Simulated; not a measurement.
# RbBr: infrared lines

RbBr in the cubic space group Pm3̄m, a = 3.966 Å. The modes were computed with LDA by linear response (a plane-wave cutoff of 420 eV and 6 × 6 × 6 k-points). Each line is drawn with a width of 4 cm⁻¹, chosen for the plot; the lines are those of transverse modes, and the longitudinal ones of polar modes lie higher.

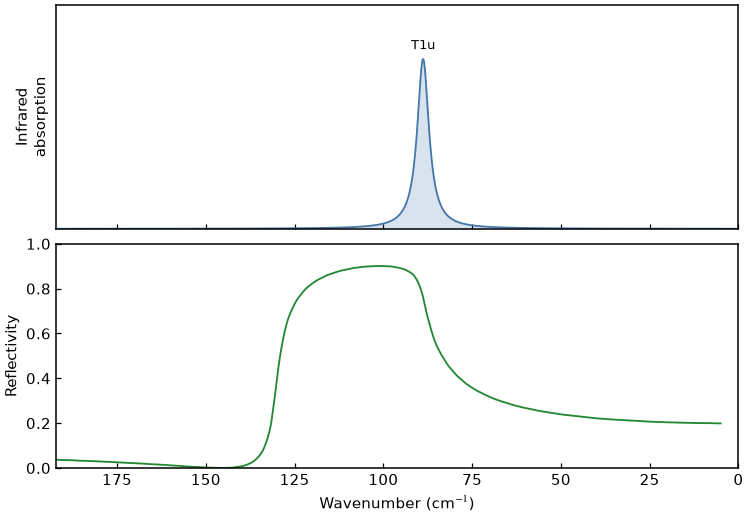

With two atoms in the primitive cell there are 3 optical modes. The two transverse ones lie at 88.8 cm⁻¹; the longitudinal one is lifted by its electric field. The vibrations raise the dielectric constant from 3.17 (electrons alone) to 6.81. By the Lyddane–Sachs–Teller relation the longitudinal partner of the single infrared mode then lies at 130 cm⁻¹. More than 80 % of the light is reflected from about 90 to 120 cm⁻¹: the reststrahlen band. The reflectivity treats each mode as an oscillator whose damping is assumed to be 2 % of its frequency.

RbBr normally takes another structure (Fm3̄m).

Run time: 5.9 s on 4 threads of Arm Neoverse V1, shared host (DFPT phonons, LDA, RbBr, 2 atoms, k-mesh 6×6×6, cutoff 420 eV).
